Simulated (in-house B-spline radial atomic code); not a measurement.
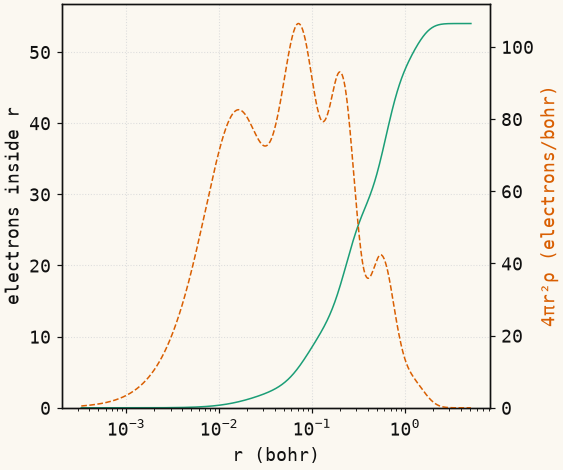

Pm⁷⁺ (Z = 61, 54 electrons); electrons: [Kr] 4d10 4f3 5s2 5p3 (open shells shared over both j by 2j + 1). The calculation used an in-house B-spline radial code at this level: Dirac-Coulomb BP86, spherical fractional occupations, Fermi nucleus, basis-set limit.

The plot shows the number of electrons inside radius r (solid) and the radial density 4πr²ρ (dashed).

> What does the plot show?

The count levels off at 54 electrons. Half of them lie within 0.344 bohr, 90 % within 1.09 bohr and 99 % within 1.98 bohr. The radial density has minima at 0.031, 0.13 and 0.40 bohr, where the count stands at 2.0, 11.1 and 29.1; these part the shells that the density resolves.

Cost: the run behind this needed 2.2 s of wall time on one thread (processor not recorded).
